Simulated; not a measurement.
# Nb on the Al site in AlN: how the atoms around it move

Nb on the Al site in AlN, a crystal with space group P6₃mc: charge state +2, in a supercell of 72 atoms. The atoms were relaxed with r²SCAN.

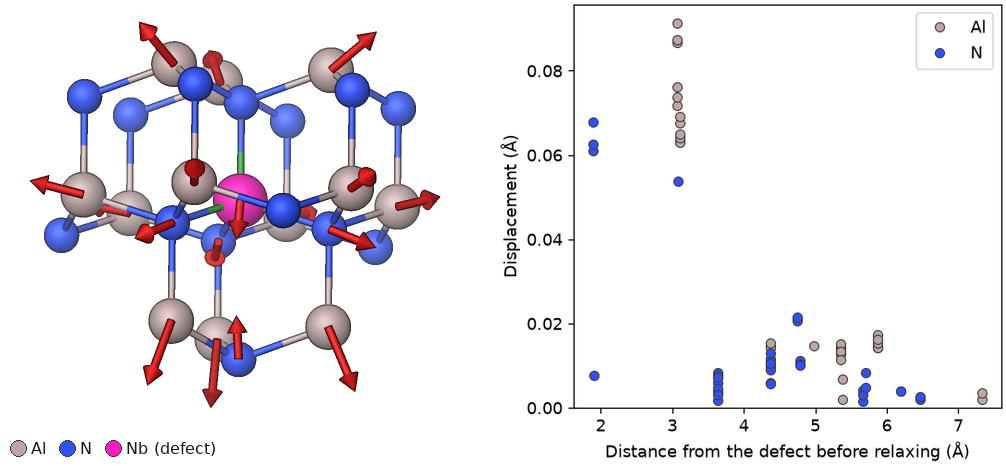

Left: the surroundings of the defect before relaxing, with arrows 16 times as long as the displacements. Right: how far each other atom moves.

The nearest neighbours of the Nb atom are four N. Their distance from it grows from 1.89 to 1.94 Å on average. The largest displacement of another atom is 0.09 Å; beyond 4.7 Å, half the shortest distance between a defect and its periodic image, no atom moves by more than 0.03 Å.

Measured cost: 39 s on 4 threads of Intel Xeon 6975P-C (Granite Rapids), shared host (relaxation of atoms, r2SCAN, NbAl35N36, 72 atoms, charge +2, k-mesh 1×1×1, cutoff 500 eV).
